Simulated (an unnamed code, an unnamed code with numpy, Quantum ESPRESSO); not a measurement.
# Quantum ESPRESSO and the unnamed code on the carriers of K2Se, part 4 of 4

Aim: do two plane-wave programs agree on the gap, masses and deformation potentials of K2Se?

Quantum ESPRESSO 7.5 and the unnamed code; DFT LDA, scalar-relativistic, plane waves, GBRV ultrasoft pseudopotentials (the session's first sound run).

So far, hole density-of-states mass at 300 K (m_e): step 5 (transport from the interpolated bands, Quantum ESPRESSO) 26.3.

## (8) Modes, infrared intensities and the static constant, Quantum ESPRESSO

The dynamical matrix is diagonalised with the sum rule, and the modes' dipoles give the ionic part of the static constant.

File dynmat.in:

```
 &input
    fildyn='g.dyn',
    asr='simple',
    fileig='dynmat.eig',
    lperm=.true.,
 /
```

On the command line:

```
> dynmat.x -in dynmat.in > dynmat.out
```

Numbers of over 12 decimals in the logs are rounded to 6 here.

What it wrote:

```text
[banner, memory and clock lines left out]
Program DYNMAT v.7.5

     Reading Dynamical Matrix from file g.dyn
     ...Force constants read
     ...epsilon and Z* read
     A direction for q was not specified:TO-LO splitting will be absent

     Polarizability (A^3 units)
     multiply by 0.550131 for Clausius-Mossotti correction
        19.831883    0.000000   -0.000000
        -0.000000   19.831883    0.000000
         0.000000   -0.000000   19.831883

     IR activities are in (D/A)^2/amu units

# mode   [cm-1]    [THz]      IR
    1     -0.00   -0.0000    0.0000
    2     -0.00   -0.0000    0.0000
    3     -0.00   -0.0000    0.0000
    4    130.40    3.9094    0.0000
    5    130.40    3.9094    0.0000
    6    130.40    3.9094    0.0000
    7    138.54    4.1534    1.9943
    8    138.54    4.1534    1.9943
    9    138.54    4.1534    1.9943

Electronic dielectric permittivity tensor (relative, adimensional)
         3.453248    0.000000   -0.000000
        -0.000000    3.453248    0.000000
         0.000000   -0.000000    3.453248

 ... with zone-center polar mode contributions
         5.634709   -0.000000   -0.000000
        -0.000000    5.634709    0.000000
        -0.000000    0.000000    5.634709

0    -0.000000   0.000000   )
 ( -0.000000   0.000000    -0.579237   0.000000    -0.000000   0.000000   )
 ( -0.000000   0.000000     0.573557   0.000000     0.000000   0.000000   )
     freq (    9) =       4.153399 [THz] =     138.542482 [cm-1]
 (  0.000000   0.000000     0.000000   0.000000    -0.579237   0.000000   )
 (  0.000000   0.000000     0.000000   0.000000    -0.579237   0.000000   )
 (  0.000000   0.000000    -0.000000   0.000000     0.573557   0.000000   )
 **************************************************************************
```

Unit eigenvectors of the mass-weighted matrix after the sum rule; no LO-TO term. The modes at Γ (shares of kinetic energy by element, %):

| mode | frequency (cm⁻¹) | symmetry | K % | Se % |
| --- | --- | --- | --- | --- |
| 1 | 0.0 | T_1u G_15 G_4- I | 50 | 50 |
| 2 | 0.0 | T_1u G_15 G_4- I | 50 | 50 |
| 3 | 0.0 | T_1u G_15 G_4- I | 50 | 50 |
| 4 | 130.4 | T_2g G_25' G_5+ R | 100 | 0 |
| 5 | 130.4 | T_2g G_25' G_5+ R | 100 | 0 |
| 6 | 130.4 | T_2g G_25' G_5+ R | 100 | 0 |
| 7 | 138.5 | T_1u G_15 G_4- I | 50 | 50 |
| 8 | 138.5 | T_1u G_15 G_4- I | 50 | 50 |
| 9 | 138.5 | T_1u G_15 G_4- I | 50 | 50 |

Each mode apart, no LO-TO term. Infrared lines, with heights relative to the strongest:

| position (cm⁻¹) | lines merged | label | IR intensity, relative |
| --- | --- | --- | --- |
| 130 | 3 | T_2g G_25' G_5+ R | 0.0 |
| 139 | 3 | T_1u G_15 G_4- I | 100 |

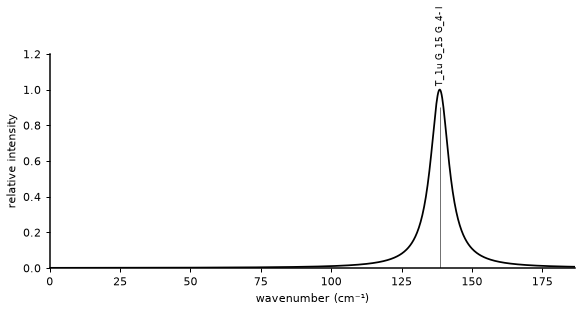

The infrared spectrum, broadened with Lorentzians of width 8 cm⁻¹; bars mark the lines.

ε₀ (ions relaxed, fixed cell):

```
5.63 0.00 0.00
0.00 5.63 0.00
0.00 0.00 5.63
```

## (9) Bands over the whole zone, the unnamed code

This step: DFT LDA, scalar-relativistic, plane waves, PAW; PAW set soft_1 (unnamed code).

File input.yaml:

```yaml
crystal:
  lattice:
    - [0.0, 3.703401391, 3.703401391]
    - [3.703401391, 0.0, 3.703401391]
    - [3.703401391, 3.703401391, 0.0]
  atoms:
    - { symbol: K, position: [0.25, 0.25, 0.25] }
    - { symbol: K, position: [0.75, 0.75, 0.75] }
    - { symbol: Se, position: [0.0, 0.0, 0.0] }
kpoints:
  mp_grid: { grid: [6, 6, 6] }
  band_path:
    path:
      - [[0.0, 0.0, 0.0], [0.5, 0.0, 0.5], [0.625, 0.25, 0.625]]
      - [[0.375, 0.375, 0.75], [0.0, 0.0, 0.0], [0.5, 0.5, 0.5], [0.5, 0.25, 0.75], [0.5, 0.0, 0.5]]
    npoints: 8
hamiltonian:
  xc: lda
  pseudopotentials: { kind: paw, paw: { folder: soft_1 }, xc_functional: pbe }
scf:
  occupations: { method: gaussian, width: 0.01 }
  n_extra_bands: 9
output:
  eigenvalues: true
  boltztrap: { nscf_kmesh: [14, 14, 14] }
checkpoint:
  read: start.run
  write: ck
  compress: false
  write_wavefunctions: false
  write_every: 100000
```

On the command line:

```
> dft run input.yaml --threads 4 --pin off --max-ram 9216MiB --backend cpu --events-out ev --progress --plain --runs-dir out
```

What it wrote:

```text
scf.n_extra_bands = 9 over 17 filled bands (N_el = 34.0): the run solves 26 bands
Engine: dft, aarch64-unknown-linux-gnu
Pseudopotentials: kind: paw
Pseudopotential: K, paw, valence charge 9, recommended cutoff 420 eV (normal), soft_1/K.paw
Pseudopotential: Se, paw, valence charge 16, recommended cutoff 420 eV (normal), soft_1/Se.paw
Functional definition: SPW92
  exchange = slater_x
  correlation = pw_c
[...]
--- Band table (eV; the first three rows and the last of 16) ---
  k-point 0: bands = [... 13 lower, -7.0285, 2.9161, 2.9161, 2.9161, 5.2760, 8.3149, 8.3149, 10.6636, ... 5 higher]
  k-point 1: bands = [... 13 lower, -6.9518, 2.6872, 2.9566, 2.9566, 5.9064, 8.3547, 8.3547, 9.9772, ... 5 higher]
  k-point 2: bands = [... 13 lower, -6.8132, 2.4480, 3.0384, 3.0384, 6.9955, 8.5161, 8.5161, 8.8806, ... 5 higher]
  k-point 15: bands = [... 13 lower, -6.6922, 2.4497, 2.9129, 3.1481, 6.5098, 8.3904, 9.1476, 9.7637, ... 5 higher]
[key lines of the parts left out:]
SCF converged after 3 iterations
Free energy (F): -8379.183377 eV
Fermi energy:    4.220064 eV
```

Wall time 2.9 s (4 threads); peak memory 0.3 GiB.

This step gave:

```yaml
free_energy: -8379.1834 eV
energy_per_atom: -2793.0611 eV
volume_per_atom: 33.86 Å³/atom
gap_on_the_ground_state_mesh: 2.112 eV
direct_gap_on_the_ground_state_mesh: 2.360 eV
```

Electronic bands along the path, in eV, zero at the Fermi level of the run; v1 is the highest filled band, c1 the lowest empty one:

```
    point     v3     v2     v1    c1    c2    c3    c4
        Γ  -1.30  -1.30  -1.30  1.06  4.09  4.09  6.44
        X  -1.99  -1.06  -1.06  2.12  3.86  5.24  5.82
        U  -1.75  -1.32  -1.07  2.37  4.12  5.27  5.35
jump to K  -1.75  -1.32  -1.07  2.37  4.12  5.27  5.35
        Γ  -1.30  -1.30  -1.30  1.06  4.09  4.09  6.44
        L  -1.83  -1.14  -1.14  3.61  3.65  4.44  4.44
        W  -1.54  -1.54  -1.08  2.35  4.51  4.51  5.35
        X  -1.99  -1.06  -1.06  2.12  3.86  5.24  5.82
```

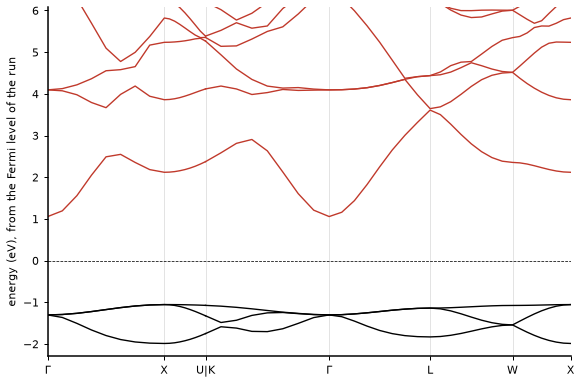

Electronic bands along the path; lines of filled and empty bands in two colours.

The path shows an indirect gap of 2.11 eV (valence top at X, conduction bottom at Γ). The least direct gap is 2.36 eV.

## (10) Effective masses, the unnamed code

input.yaml, the sections that differ from step 9:

```yaml
kpoints:
  mp_grid: { grid: [6, 6, 6] }
output:
  eigenvalues: true
  eigenstates:
    kpoints:
      - [0.0, 0.0, 0.0]
      - [0.0, 0.004715317, 0.004715317]
      - [0.004715317, 0.0, 0.004715317]
      - [0.004715317, 0.004715317, 0.0]
      - [0.003334233, 0.003334233, 0.006668465]
      - [-0.003334233, 0.003334233, 0.0]
      - [0.003334233, 0.006668465, 0.003334233]
      - [-0.003334233, 0.0, 0.003334233]
      [... 98 more points cut here ...]
# crystal, hamiltonian, scf, checkpoint: as in step 9
```

What it wrote:

```text
[...]
Crystal: 3 atoms, lattice volume = 101.586 Å³
Basis set: ecut = 420 eV, 1989 PW (Γ)
Bands: 26, of which v1, the nominal top of the filled ones, is band 17 counted from 1 (16 counted from 0)
Symmetry: 48 space group operations
[...]
k-points: 16 of 216
[...]
--- Band table (eV; the first three rows and the last of 16) ---
  k-point 0: bands = [... 13 lower, -7.0285, 2.9161, 2.9161, 2.9161, 5.2760, 8.3149, 8.3149, 10.6636, ... 5 higher]
  k-point 1: bands = [... 13 lower, -6.9518, 2.6872, 2.9566, 2.9566, 5.9064, 8.3547, 8.3547, 9.9772, ... 5 higher]
  k-point 2: bands = [... 13 lower, -6.8132, 2.4480, 3.0384, 3.0384, 6.9955, 8.5161, 8.5161, 8.8806, ... 5 higher]
  k-point 15: bands = [... 13 lower, -6.6922, 2.4497, 2.9129, 3.1481, 6.5098, 8.3904, 9.1476, 9.7637, ... 5 higher]
[key lines of the parts left out:]
SCF converged after 3 iterations
Free energy (F): -8379.183377 eV
Fermi energy:    4.220064 eV
```

It took 2.5 s on 4 threads; peak memory 0.35 GiB; 9.6 s of CPU time.

Numbers from this step:

| Item | Value |
| --- | --- |
| gap | 2.112 eV |
| least direct gap at the extrema | 2.360 eV |

Principal masses from central differences at 0.008 and 0.03 1/Å; none where several bands meet, where no mass tensor could be fitted or where the gap at the point is too small for a parabola. Band extrema:

```
      band  point  k1    k2    k3  valleys in the zone  degeneracy  E - E_VBM (eV)  direct gap there (eV)  m1 (m_e)  m2 (m_e)  m3 (m_e)  DOS mass of one valley (m_e)  conductivity mass (m_e)  non-parabolicity (1/eV)
conduction      Γ   0     0     0                    1           1           2.112                   2.36     0.302     0.302     0.302                         0.302                    0.302                        -
   valence      X   0  -0.5  -0.5                    3           2               0                  3.174         -         -         -                             -                        -                        -
```

Cartesian directions of the cell. Directional masses, by row:

```
      band  point  branch from the edge  offset from the edge (eV)  m along 100 (m_e)  m along 010 (m_e)  m along 001 (m_e)  m along 110 (m_e)  m along 101 (m_e)  m along 011 (m_e)  m along 111 (m_e)
conduction      Γ                     1                          0              0.302              0.302              0.302              0.302              0.302              0.302              0.302
   valence      X                     1                          0               4.83                 13                 13               7.04               7.04               20.5               9.89
   valence      X                     2                          0               4.83               1.07               1.07               1.75               1.75               1.04               1.41
```

The refined gap is 2.112 eV, within a few meV of the value on the ground-state mesh.

## (11) Transport from the interpolated bands, the unnamed code

This step: DFT LDA, scalar-relativistic, plane waves, PAW; PAW set soft_1 (unnamed code with numpy post-processing).

Numbers from this step:

| Quantity | Value |
| --- | --- |
| hole density-of-states mass at 300 K | 26.4 m_e, all valleys |
| gap used | 2.112 eV |

Mean of the diagonal. The Seebeck coefficient by n-type doping:

```
n-type doping (cm^-3)  300 K (μV/K)  600 K (μV/K)  900 K (μV/K)
               1.0e17          -539          -630          -684
               1.0e18          -342          -432          -486
               3.0e18          -251          -338          -392
               1.0e19          -158          -239          -291
               3.0e19         -90.5          -156          -203
               1.0e20         -43.9         -84.9          -120
               3.0e20         -22.5         -44.5           -66
               1.0e21         -10.7         -24.3             -
```

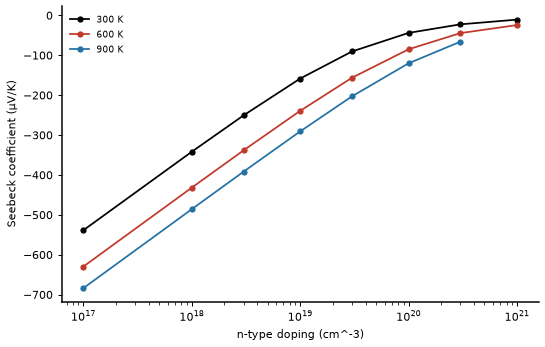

Seebeck coefficient against n-type doping.

Mean of the diagonal. Table of Seebeck coefficient by p-type doping:

```csv
p-type doping (cm^-3),300 K (μV/K),600 K (μV/K),900 K (μV/K)
1.0e17,1081,1133,1147
1.0e18,882,934,952
3.0e18,788,840,857
1.0e19,684,736,754
3.0e19,589,641,659
1.0e20,485,538,555
3.0e20,391,443,460
1.0e21,288,339,356
```

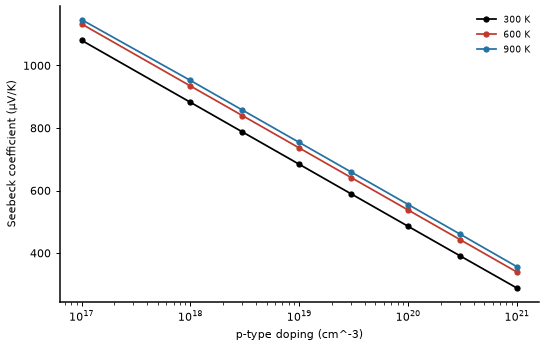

Seebeck coefficient, plotted against p-type doping.

Settings: bands on 14×14×14 points, 692 star functions (5 a point), sums on 90×90×90; no shift of the gap.

The thermal density-of-states mass of electrons, 0.31 mₑ, agrees with 0.30 mₑ from the curvature and the valley count.

## (12) Deformation potentials, the unnamed code

This step gave:

| Property | Result |
| --- | --- |
| bulk modulus | 22.3 GPa |
| conduction volume potential | -1.703 eV, from the deepest semicore band |
| valence volume potential | 0.351 eV, from the deepest semicore band |
| C11 | 35.8 GPa |
| C12 | 15.6 GPa |
| C44 | 8.9 GPa |
| effective acoustic potentials | 1.7 eV, electrons, as the scattering model takes them: the volume part, with a shear part where a uniaxial potential or b and d were obtained; below cubic symmetry the r.m.s. over the strain directions that were run, each counted once |
| volume deformation potential of the gap | -2.054 eV, dE_gap/dlnV |
| pressure coefficient of the gap | 91.9 meV/GPa |

Central differences at +-0.005; hydro per unit volume strain; trig: xy = yz = xz; mean over a degenerate set; potential at the nuclei: smooth potential under a Gaussian of 0.2 Å, mean over atoms; neither reference gives absolute potentials. Deformation, by row:

| strain | band | point | kx (Å⁻¹) | ky (Å⁻¹) | kz (Å⁻¹) | dE/d(strain), from the electrostatic potential at the nuclei (eV) | the same from the deepest semicore band (eV) | lowest branch less the mean (eV) | highest branch less the mean (eV) |
| --- | --- | --- | --- | --- | --- | --- | --- | --- | --- |
| hydro | conduction | Γ | 0 | 0 | 0 | -0.702 | -1.703 | - | - |
| hydro | valence | X | -0.848 | 0 | 0 | 1.352 | 0.351 | 0 | 0 |
| zz | conduction | Γ | 0 | 0 | 0 | -0.705 | -1.707 | - | - |
| zz | valence | X | -0.848 | 0 | 0 | 0.847 | -0.155 | -0.296 | 0.296 |
| zz | valence | X | 0 | 0 | -0.848 | 2.355 | 1.353 | 0 | 0 |
| trig | conduction | Γ | 0 | 0 | 0 | -0.002 | 0.031 | - | - |
| trig | valence | X | -0.848 | 0 | 0 | -0.001 | 0.032 | -2.147 | 2.147 |

One per cent more volume, by uniform scaling, moves the gap of 2.11 eV by -21 meV.

## (13) Zone-centre phonons and dielectric response, the unnamed code

The force constants come from the linear response of the density to a displacement.

This step: DFT LDA, scalar-relativistic, plane waves, PAW; PAW set soft_1 (unnamed code).

input.yaml, the sections that differ from step 10:

```yaml
scf:
  occupations: { method: fixed }
output:
  eigenvalues: true
phonons:
  method: dfpt
  dielectric: true
  rigid_motions: translations
# crystal, kpoints, hamiltonian: as in step 10
# checkpoint: removed
```

What it wrote:

```text
[...]
Crystal: 3 atoms, lattice volume = 101.586 Å³
Basis set: ecut = 420 eV, 1989 PW (Γ), exchange–correlation on 72×72×72 points (8 copies of the dense FFT grid, shifted against one another)
Bands: 21, of which v1, the nominal top of the filled ones, is band 17 counted from 1 (16 counted from 0)
Symmetry: 48 space group operations
k-points: 46 of 216 (irreducible under 4 space group operations, time reversal used)
[...]
optical modes at Γ + LO–TO along q̂ = [1.0000, 0.0000, 0.0000]:
      ω (cm⁻¹)  modes    IR ((D/Å)²/amu)
[...]
optical modes at Γ + LO–TO along q̂ = [0.0000, 1.0000, 0.0000]:
      ω (cm⁻¹)  modes    IR ((D/Å)²/amu)
[...]
177.18      1             2.0126
  optical modes at Γ + LO–TO along q̂ = [0.0000, 0.0000, 1.0000]:
      ω (cm⁻¹)  modes    IR ((D/Å)²/amu)
        130.50      3             0.0000
        138.18      2             4.0253
        177.18      1             2.0126
[key lines of the parts left out:]
SCF converged after 9 iterations
Free energy (F): -8379.183378 eV
Fermi energy:    3.164028 eV
```

It took 27 s on 4 threads; peak memory 0.62 GiB; 93 s of CPU time.

Numbers from this step:

```yaml
vbm_k: 0, -0.5, -0.5
cbm_k: 0, 0, 0
point_group: m-3m
```

ε∞:

```
3.44 0.00 0.00
0.00 3.44 0.00
0.00 0.00 3.44
```

ε₀ (ions relaxed, fixed cell):

```
5.65 0.00 0.00
0.00 5.65 0.00
0.00 0.00 5.65
```

Born charge (rows field, columns displacement) (e), principal values of the symmetric part by kind of site:

```
atom  atoms with these values    low  middle   high   mean
  K1                        2   0.93    0.93   0.93   0.93
 Se3                        1  -1.85   -1.85  -1.85  -1.85
```

In full for K1:

```
0.93 0.00 0.00
0.00 0.93 0.00
0.00 0.00 0.93
```

The ions raise the dielectric constant from 3.44 to 5.65, as means over the axes. At Γ itself the modes leave out the LO-TO term; with it the longitudinal polar modes lie above their transverse partners.

## (14) Outcome

```
gap                                     : 2.11 (Quantum ESPRESSO), 2.11 (unnamed code) eV
electron conductivity mass              : 0.301 (Quantum ESPRESSO), 0.302 (unnamed code) mₑ
Seebeck, n-type 1e19 cm⁻³, 300 K        : -158 (Quantum ESPRESSO), -158 (unnamed code) µV/K
Seebeck, p-type 1e19 cm⁻³, 300 K        : 683 (Quantum ESPRESSO), 684 (unnamed code) µV/K
volume deformation potential of the gap : -2.05 (Quantum ESPRESSO), -2.05 (unnamed code) eV
pressure coefficient of the gap         : 93.8 (Quantum ESPRESSO), 91.9 (unnamed code) meV/GPa
bulk modulus                            : 21.8 (Quantum ESPRESSO), 22.3 (unnamed code) GPa
C44                                     : 8.8 (Quantum ESPRESSO), 8.9 (unnamed code) GPa
ε∞                                      : 3.45 (Quantum ESPRESSO), 3.44 (unnamed code)
static dielectric constant              : 5.63 (Quantum ESPRESSO), 5.65 (unnamed code)
```

The gaps differ by 2 meV. Among the quantities of the table that exceed 0.2 in their units, and the masses, the largest relative difference is in the bulk modulus (2.2 %), and the median over these 10 is 0.3 %. The programs use different potentials, which explains part of the differences. Potentials of a single edge depend on each program's reference level, so only differences of edges are ranked here. The runs shown took, of CPU time, 1.9 min in the unnamed code, on shared hosts. The structure was relaxed in Quantum ESPRESSO beforehand. The strained runs behind the potentials are not shown. Semilocal functionals usually give gaps that are too small, and light masses that are too light along with them. Spin–orbit coupling is left out, which can shift and split bands of the heavier elements. The PAW files were made for PBE, whichever functional acts on the valence electrons.

[Launcher and loader lines and one remark on files are left out of these logs.]

[Logs are printed without paths, hosts, clocks, repeated set-up lines and the standing remarks that a program may print on its own settings, such as how far it seeks lower states.]

[Hosts, paths, dates, database ids (printed as entryN), source tags and the programs' standing remarks are cut or masked in the printed files.]
